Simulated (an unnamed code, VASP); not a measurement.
## BAs in two plane-wave programs

One calculation is typed for both programs; each brings its own data sets and cutoff. How far apart do they land?

Method: plane waves, with VASP 6.6.1 beside it; relaxation of cell and atoms at PBE, in the unnamed code.

## Step 1: The starting structure

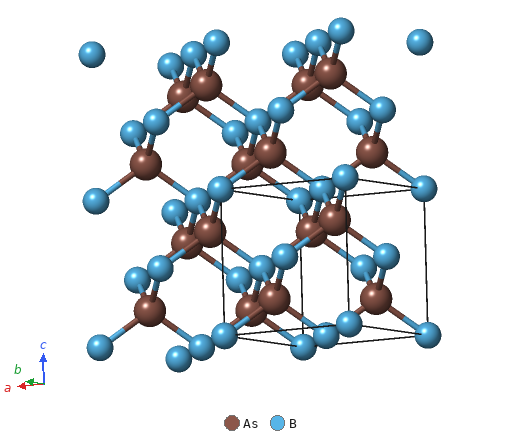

The cell as given, from a free direction (arsenic brown, boron blue). 2×1×2 cells are drawn. This picture shows the conventional cell, with its axes. Bonds to atoms that aren't drawn are left out. Some periodic images of atoms are drawn too.

## Step 2: unnamed code: relaxation of cell and atoms, PBE

The unnamed code runs on its default PAW (the set named soft_2) files.

The relaxed volume is the usual yardstick between codes: its relative difference is about their pressure difference at one cell divided by the bulk modulus.

Input file input.yaml:

```yaml
crystal:
  lattice:
    - [0.0, 2.4121500529, 2.4121500529]
    - [2.4121500529, 0.0, 2.4121500529]
    - [2.4121500529, 2.4121500529, 0.0]
  atoms:
    - { symbol: As, position: [0.75, 0.75, 0.75] }
    - { symbol: B, position: [0.0, 0.0, 0.0] }
hamiltonian:
  xc: pbe
  pseudopotentials: { kind: paw }
kpoints:
  mp_grid: { grid: [8, 8, 8] }
scf:
  occupations: { method: gaussian, width: 0.03 }
relax:
  f_tol: 0.01
  max_steps: 60
  cell: { stress_tol: 0.05 }
output:
  forces: true
  stress: true
  write_density: true
  write_potential: true
  elf: true
  volumetric_format: npy
```

Command:

```sh
> dft run input.yaml --threads 4 --pin off --max-ram 9216MiB --backend cpu --events-out ev --progress --plain --runs-dir out
```

Numbers of over 12 decimals in the logs are rounded to 6 here.

The log of the run:

```text
Engine: dft, aarch64-unknown-linux-gnu
Pseudopotentials: kind: paw
Pseudopotential: As, paw, valence charge 15, recommended cutoff 420 eV (normal), As.paw
Pseudopotential: B, paw, valence charge 3, recommended cutoff 420 eV (normal), B.paw
Functional definition: PBE
  parameter kappa = 0.804
  parameter beta = 0.066725
  exchange = pbe_x(kappa = kappa, mu = beta*pi^2/3)
  correlation = pbe_c(beta = beta)
Crystal: 2 atoms, lattice volume = 28.070 Å³
Basis set: ecut = 420 eV, 537 PW (Γ), exchange–correlation on 48×48×48 points (8 copies of the dense FFT grid, shifted against one another)
Bands: 13, of which v1, the nominal top of the filled ones, is band 9 counted from 1 (8 counted from 0)
Symmetry: 24 space group operations
Space group: F-43m (ITA 216), of the structure as read, at distance tolerance 3.0e-5 Å
k-points: 29 of 512 (time reversal used)
Non-local potential: As, projectors of the file, l = 0: 2, l = 1: 2, l = 2: 3, l = 3: 1
Non-local potential: B, projectors of the file, l = 0: 2, l = 1: 2, l = 2: 1
PAW form: soft (Blöchl's): semilocal exchange-correlation on the pseudo side does not see the compensation charge
PAW one-centre angular grid: As, 590 points (default); XC on 64 Gauss nodes
PAW one-centre angular grid: B, 110 points (default); XC on 64 Gauss nodes
Initial density: superposition of atomic densities (neutral atoms: chi_scale 0, normalization atom), corrected by the library's trained network
Initial wavefunctions: pseudopotential atomic-orbital guess
Functional: x = pbe(κ = 0.804, μ = 0.219515), c = pbe(β = 0.066725)
SCF iter   1: F=—  HF=-5012.101730 eV  |F-HF|=—  |Δ(HF+E_count)|=         —  Δρ=6.96e-4  dr2=5.60e-5  ethr=1.77e-3  ⟨swp⟩=5.8  Hψ=2140  notcnv=0
preconditioner: auto → none  [insulator: Δε(μ)=1.226 eV  Ē_g=12.182 eV  σ=0.030 eV  W_gap=1.00  n_scr=8 (ndim 8)  ℏωp=19.8 eV  f_vac=0.001  D(μ)=0.00/eV (n_scr^D=0)  ε∞_Penn≈3.6]
SCF iter   2: F=—  HF=-5012.101761 eV  |F-HF|=—  |Δ(HF+E_count)|=   3.13e-5  Δρ=4.15e-4  dr2=2.83e-5  ethr=3.11e-7  ⟨swp⟩=2.7  Hψ=903  notcnv=0
SCF iter   3: F=—  HF=-5012.101781 eV  |F-HF|=—  |Δ(HF+E_count)|=   1.97e-5  Δρ=2.37e-4  dr2=3.92e-6  ethr=1.57e-7  ⟨swp⟩=3.0  Hψ=653  notcnv=0
SCF iter   4: F=—  HF=-5012.101806 eV  |F-HF|=—  |Δ(HF+E_count)|=   2.51e-5  Δρ=5.86e-5  dr2=1.39e-6  ethr=2.18e-8  ⟨swp⟩=2.0  Hψ=638  notcnv=0
SCF iter   5: F=—  HF=-5012.101805 eV  |F-HF|=—  |Δ(HF+E_count)|=   6.57e-7  Δρ=1.85e-5  dr2=1.27e-7  ethr=7.74e-9  ⟨swp⟩=2.3  Hψ=633  notcnv=0
SCF iter   6: F=-5012.101805 eV  HF=-5012.101805 eV  |F-HF|=2.10e-8  |Δ(HF+E_count)|=   3.60e-8  Δρ=7.06e-6  dr2=1.68e-8  ethr=5.56e-10  ⟨swp⟩=6.9  Hψ=1802  notcnv=0
SCF 1 converged in 6 iterations: F = -5012.101805 eV  dr2 = 1.68e-8
  greatest PAW one-centre occupation: 0.999 electrons in one spin orbital (limit 2), on the As atom at site 0 (counted from 0), in its partial waves of l = 2
relax step   1: F+E_penalty+E_count = -5012.10180495 eV  Δ(F+E_penalty+E_count) = +0.000e0 eV  max|allowed force component| = 2.594e-16 eV/Å  Δτ_max = 0.0000 Å  P = -1.207 GPa  Ω = 28.070 Å³  (6 SCF iters, dr2 threshold 1.00e-7 eV, accepted)
[...]
relax step   2: F+E_penalty+E_count = -5012.10284471 eV  Δ(F+E_penalty+E_count) = -1.040e-3 eV  max|allowed force component| = 6.893e-17 eV/Å  Δτ_max = 0.0000 Å  P = -0.314 GPa  Ω = 27.876 Å³  energy of the carried Pulay correction = +1.172e-4 eV  (5 SCF iters, dr2 threshold 2.00e-7 eV, accepted)
[...]
relax step   3: F+E_penalty+E_count = -5012.10295118 eV  Δ(F+E_penalty+E_count) = -1.065e-4 eV  max|allowed force component| = 3.441e-17 eV/Å  Δτ_max = 0.0000 Å  P = +0.004 GPa  Ω = 27.809 Å³  energy of the carried Pulay correction = +1.582e-4 eV  (4 SCF iters, dr2 threshold 2.00e-7 eV, accepted)
[...]
relax step   4: F+E_penalty+E_count = -5012.10281808 eV  Δ(F+E_penalty+E_count) = +1.331e-4 eV  max|allowed force component| = 7.517e-17 eV/Å  Δτ_max = 0.0000 Å  P = -0.002 GPa  Ω = 27.809 Å³  stress off target by 1.72e-3 GPa  SCF on the basis re-selected at this cell (its energy is not comparable with the rows above)  (5 SCF iters)
basis re-selected at this cell: Δ(F+E_penalty+E_count) = +1.331e-4 eV, ΔP = -0.006 GPa vs the last step (what re-selecting the basis moved, of the pressure what is left beyond the Pulay correction that the steps carried, after the strain that the cell walked since its last selection, with what the two solves' SCF thresholds leave and, on support functions, any second-order correction that the steps lacked; it is no m [...]
SCF converged after 5 iterations
Free energy (F): -5012.102818 eV
Harris-Foulkes:  -5012.102818 eV  (|F-HF|=5.46e-12)
Internal energy: -5012.102818 eV  (E = F + TS)
E sigma→0 (E₀):  -5012.102818 eV
Fermi energy:    11.414567 eV
--- Per-component energies (eV) ---
  E_band       = -215.098347
  E_kinetic    = 151.213469
  E_local      = -1711.639361  (includes V_loc(G=0)·N_el)
  E_nonlocal   = -657.832536
  E_hartree    = 946.733830
  E_xc         = -111.108256
  E_vxc        = -117.236608  (∫ρ·V_xc dr)
  E_paw        = -1915.283080  (= ΣΔE_a)
  E_vpaw       = 226.929027  (= ΣTr[D̂ρ^β])
  E_aug_tail   = 0.000006  (compensation charges beyond the density's cutoff)
  E_ewald      = -1714.186890
  E_smearing   = -0.000000  (= −TS)
  E_closure    = -0.000000  (closes the sum)
  Σ components = -5012.102818   (vs F -5012.102818, Δ=0.00e0)
--- Forces (eV/Å), atoms counted from 1 ---
  atom   1  As     0.00000000     0.00000000     0.00000000
  atom   2  B     -0.00000000     0.00000000     0.00000000
  max |Σ_I F_I| component: 1.64e-16 eV/Å
--- Stress (GPa, compression-positive) ---
       -0.001720       0.000000      -0.000000
       -0.000000      -0.001720       0.000000
       -0.000000       0.000000      -0.001720
  P = ⅓ Tr σ = -0.0017 GPa (-0.017 kbar)
--- Band table (eV; the first three rows and the last of 29) ---
  k-point 0: bands = [... 5 lower, -4.4142, 10.8067, 10.8067, 10.8067, 14.0623, 14.0623, 14.0623, 15.2252]
  k-point 1: bands = [... 5 lower, -4.1629, 8.8612, 10.3790, 10.3790, 14.1202, 14.6275, 14.6275, 16.5667]
  k-point 2: bands = [... 5 lower, -3.4322, 5.9352, 9.6824, 9.6824, 13.7650, 15.4214, 15.4214, 18.5665]
  k-point 28: bands = [... 5 lower, -0.1876, 2.8462, 5.4480, 5.7379, 16.0674, 16.6378, 17.5784, 17.7279]
--- Relaxed structure (3 steps of the walk, 3 accepted, 1 SCFs on fresh bases) ---
  F+E_penalty+E_count = -5012.10281808 eV   max|allowed force component| = 7.517e-17 eV/Å   (the final SCF, on the basis selected at the relaxed cell)
  cell:  # Å, volume = 27.8089 Å³
    - [0, 2.404647, 2.404647]
    - [2.404647, 0, 2.404647]
    - [2.404647, 2.404647, 0]
  atoms:
    - { symbol: As, position: [0.75, 0.75, 0.75] }
    - { symbol: B, position: [0, 0, 0] }
```

Wall time 1.4 s (4 threads of Arm Neoverse V1, shared host); peak memory 0.31 GiB.

## Step 3: VASP: relaxation of cell and atoms, PBE

The same cell, functional, mesh and smearing now go to VASP, with its own data sets and cutoff.

Lines of VASP's logs that name or quote its potential files are left out.

Input file INCAR:

```
SYSTEM = BAs
PREC = Accurate
ENCUT = 450
EDIFF = 1E-06
NELM = 100
ISMEAR = 0
SIGMA = 0.03
LREAL = .FALSE.
ALGO = Normal
GGA = PE
NBANDS = 10
LORBIT = 11
LWAVE = .FALSE.
LCHARG = .FALSE.
KPAR = 4
IBRION = 2
NSW = 50
ISIF = 3
EDIFFG = -0.004
```

Input file POSCAR:

```
BAs
1.0
    0.0000000000      2.4121500529      2.4121500529
    2.4121500529      0.0000000000      2.4121500529
    2.4121500529      2.4121500529      0.0000000000
As B
1 1
Direct
    0.7500000000      0.7500000000      0.7500000000
    0.0000000000      0.0000000000      0.0000000000
```

Input file KPOINTS:

```
Automatic mesh
0
Gamma
8 8 8
0 0 0
```

PAW data sets: As and B (PBE family, release 64).

Command:

```sh
> mpirun -np 4 vasp_std
```

The log of the run:

```text
[banner, memory and clock lines left out]
running    4 mpi-ranks, on    1 nodes
 distrk:  each k-point on    1 cores,    4 groups
 distr:  one band on    1 cores,    1 groups

 POSCAR found type information on POSCAR AsB
 POSCAR found :  2 types and       2 ions
 LDA part: xc-table for (Slater+PW92), standard interpolation
 POSCAR, INCAR and KPOINTS ok, starting setup
 FFT: planning ... GRIDC
 FFT: planning ... GRID_SOFT
 FFT: planning ... GRID
 WAVECAR not read
 entering main loop
       N       E                     dE             d eps       ncg     rms          rms(c)
DAV:   1     0.117003982566E+02    0.11700E+02   -0.34188E+03   580   0.619E+02
DAV:   2    -0.113618445265E+02   -0.23062E+02   -0.22127E+02   802   0.105E+02
DAV:   3    -0.119929639878E+02   -0.63112E+00   -0.62995E+00   688   0.167E+01
DAV:   4    -0.119946658249E+02   -0.17018E-02   -0.17018E-02   722   0.971E-01
DAV:   5    -0.119946687190E+02   -0.28941E-05   -0.28941E-05   666   0.401E-02    0.473E+00
DAV:   6    -0.114660501399E+02    0.52862E+00   -0.15544E+00   626   0.535E+00    0.231E+00
DAV:   7    -0.114137067955E+02    0.52343E-01   -0.17328E-01   702   0.220E+00    0.954E-01
DAV:   8    -0.114073679777E+02    0.63388E-02   -0.20312E-02   642   0.849E-01    0.976E-02
DAV:   9    -0.114076656204E+02   -0.29764E-03   -0.73490E-04   672   0.167E-01    0.562E-02
DAV:  10    -0.114078348264E+02   -0.16921E-03   -0.22367E-04   646   0.960E-02    0.132E-02
DAV:  11    -0.114078405961E+02   -0.57697E-05   -0.62873E-06   720   0.178E-02    0.108E-02
DAV:  12    -0.114078406310E+02   -0.34971E-07   -0.29118E-06   636   0.987E-03
   1 F= -.11407841E+02 E0= -.11407841E+02  d E =-.114078E+02
 curvature:   0.00 expect dE= 0.000E+00 dE for cont linesearch  0.000E+00
 trial: gam= 0.00000 g(F)=  0.314E-47 g(S)=  0.780E-03 ort = 0.000E+00 (trialstep = 0.100E+01)
 search vector abs. value=  0.780E-03
 bond charge predicted
       N       E                     dE             d eps       ncg     rms          rms(c)
DAV:   1    -0.114084892430E+02   -0.64865E-03   -0.15635E-02   640   0.784E-01    0.122E-01
DAV:   2    -0.114081030109E+02    0.38623E-03   -0.67883E-04   626   0.138E-01    0.620E-02
DAV:   3    -0.114079836254E+02    0.11939E-03   -0.24483E-04   622   0.739E-02    0.195E-02
DAV:   4    -0.114079758923E+02    0.77331E-05   -0.14365E-05   664   0.216E-02    0.119E-02
DAV:   5    -0.114079757623E+02    0.13005E-06   -0.11477E-06   366   0.632E-03
   2 F= -.11407976E+02 E0= -.11407976E+02  d E =-.135131E-03
 trial-energy change:   -0.000135  1 .order   -0.000124   -0.000780    0.000533
 step:   0.6067(harm=  0.5943)  dis= 0.00000  next Energy=   -11.408080 (dE=-0.239E-03)
 bond charge predicted
       N       E                     dE             d eps       ncg     rms          rms(c)
DAV:   1    -0.114081628747E+02   -0.18698E-03   -0.24060E-03   634   0.307E-01    0.480E-02
DAV:   2    -0.114081010135E+02    0.61861E-04   -0.10607E-04   616   0.542E-02    0.243E-02
DAV:   3    -0.114080800599E+02    0.20954E-04   -0.37639E-05   620   0.290E-02    0.756E-03
DAV:   4    -0.114080780728E+02    0.19871E-05   -0.22502E-06   614   0.855E-03    0.461E-03
DAV:   5    -0.114080778377E+02    0.23510E-06   -0.17334E-07   322   0.246E-03
   3 F= -.11408078E+02 E0= -.11408078E+02  d E =-.237207E-03
 curvature:  -0.30 expect dE=-0.336E-07 dE for cont linesearch -0.336E-07
 trial: gam= 0.00000 g(F)=  0.422E-46 g(S)=  0.113E-06 ort =-0.939E-05 (trialstep = 0.921E+00)
 search vector abs. value=  0.113E-06
 reached required accuracy - stopping structural energy minimisation
```

Parts of OUTCAR (step 3):

```text
ion  position               nearest neighbor table
   1  0.750  0.750  0.750-   2 2.09   2 2.09   2 2.09   2 2.09
   2  0.000  0.000  0.000-   1 2.09   1 2.09   1 2.09   1 2.09

  LATTYP: Found a face centered cubic cell.
 ALAT       =     4.8243001058

 Subroutine GETGRP returns: Found 24 space group operations
 (whereof 24 operations were pure point group operations)

The static configuration has the point symmetry T_d .

 Found     29 irreducible k-points:

   k-points           NKPTS =     29   k-points in BZ     NKDIM =     29   number of bands    NBANDS=     10

   dimension x,y,z NGX =    24 NGY =   24 NGZ =   24
   dimension x,y,z NGXF=    48 NGYF=   48 NGZF=   48

   ENCUT  =  450.0 eV  33.07 Ry    5.75 a.u.   5.90  5.90  5.90*2*pi/ulx,y,z

   NELECT =       8.0000    total number of electrons

 k-points in reciprocal lattice and weights: Automatic mesh
   0.00000000  0.00000000  0.00000000       0.002
   0.12500000  0.00000000  0.00000000       0.016
   0.25000000  0.00000000  0.00000000       0.016
   0.37500000  0.00000000  0.00000000       0.016
   0.50000000  0.00000000  0.00000000       0.008
   0.12500000  0.12500000  0.00000000       0.012
   0.25000000  0.12500000  0.00000000       0.047
   0.37500000  0.12500000  0.00000000       0.047
   0.50000000  0.12500000  0.00000000       0.047
[...]
-0.37500000  0.50000000  0.12500000       0.023
  -0.25000000  0.50000000  0.25000000       0.012

 average (electrostatic) potential at core
       1 -49.0205       2 -27.0963

 E-fermi :   6.0128

 k-point     1 :       0.0000    0.0000    0.0000
  band No.  band energies     occupation
      1      -9.3220      2.00000
      2       5.8565      2.00000
      3       5.8565      2.00000
      4       5.8565      2.00000
      5       9.0960      0.00000
      6       9.0960      0.00000
      7       9.0960      0.00000
      8      10.2249      0.00000
      9      15.3175      0.00000
    ...

 k-point     2 :       0.1250    0.0000    0.0000
  band No.  band energies     occupation
      1      -9.0719      2.00000
      2       3.9129      2.00000
      3       5.4298      2.00000
      4       5.4298      2.00000
      5       9.1457      0.00000
      6       9.6584      0.00000
      7       9.6584      0.00000
      8      11.5734      0.00000
      9      16.2409      0.00000
    ...

 k-point     3 :       0.2500    0.0000    0.0000
  band No.  band energies     occupation
      1      -8.3449      2.00000
      2       0.9935      2.00000
      3       4.7353      2.00000
      4       4.7353      2.00000
      5       8.7874      0.00000
      6      10.4478      0.00000
      7      10.4478      0.00000
      8      13.5743      0.00000
      9      17.0179      0.00000
    ...

  Total        0.0012498      0.0012498      0.0012498     -0.0000000      0.0000000      0.0000000
  in kB        0.0716611      0.0716611      0.0716611     -0.0000000      0.0000000      0.0000000
  external PRESSURE =       0.0716611 kB  Pullay stress =       0.0000000 kB

  energy-cutoff  :      450.00
  volume of cell :       27.94
      direct lattice vectors                 reciprocal lattice vectors
    -0.000000000  2.408484920  2.408484920    -0.207599390  0.207599390  0.207599390
     2.408484920 -0.000000000  2.408484920     0.207599390 -0.207599390  0.207599390
     2.408484920  2.408484920 -0.000000000     0.207599390  0.207599390 -0.207599390

 POSITION                                       TOTAL-FORCE (eV/Angst)
 -----------------------------------------------------------------------------------
      3.61273      3.61273      3.61273         0.000000      0.000000      0.000000
      0.00000      0.00000      0.00000        -0.000000     -0.000000     -0.000000
 -----------------------------------------------------------------------------------
    total drift:                               -0.000000     -0.000000     -0.000000

  FREE ENERGIE OF THE ION-ELECTRON SYSTEM (eV)
  ---------------------------------------------------
  free  energy   TOTEN  =       -11.4080778377 eV

  energy  without entropy=      -11.4080778377  energy(sigma->0) =      -11.40807784

 reached required accuracy - stopping structural energy minimisation

 total charge
# of ion       s       p       d       tot
------------------------------------------
    1        1.173   1.643   0.084   2.899
    2        0.656   1.153   0.000   1.809
--------------------------------------------------
tot          1.829   2.796   0.084   4.709

[... 3 further parts left out ...]
```

## Step 4: Side by side

Known differences besides the PAW data sets themselves: both relaxations stop at a tolerance, which leaves soft axes loose, and VASP keeps its plane-wave basis; the data sets hold 18 valence electrons in the unnamed code (default PAW (the set named soft_2) files) and 8 in VASP; the cutoff is 420 eV in the unnamed code and 450 eV in VASP; VASP leaves aspherical gradient terms in its spheres out (LASPH is not set), the unnamed code keeps them; the unnamed code adds a Pulay correction to the stress that steers its cell, VASP none. Total energies have different zeros and are not compared.

Both answers:

```csv
quantity,unnamed code,VASP,difference
volume (Å³),27.81,27.94,-0.48 %
"edge a after relaxation, in the typed setting (Å)",3.401,3.406,-0.16 %
```

The walks stopped with 0.00 GPa left in the unnamed code and 0.01 GPa in VASP; each walk ends within a tolerance, so the volume difference is uncertain by about these residues over the bulk modulus, most in soft cells.

## Step 5: Summary of results

```yaml
difference_in_volume_relaxation_of_cell_and_atoms_pbe: -0.48 %
```

The difference in volume is -0.48 % (relaxation of cell and atoms, PBE), within the 1.2 % picked in this series as the mark of a large difference, as far as the stopping tolerances let one tell. Differences of this kind measure data sets and numerical settings, not the functional's error against experiment.

[Lines on the potential files, build, host, timing and source positions are cut from VASP's logs without a mark.]

[Logs are printed without paths, hosts, clocks, repeated set-up lines and the standing remarks that a program may print on its own settings, such as how far it seeks lower states.]

[Hosts, paths, dates, database ids (printed as entryN), source tags and the programs' standing remarks are cut or masked in the printed files.]
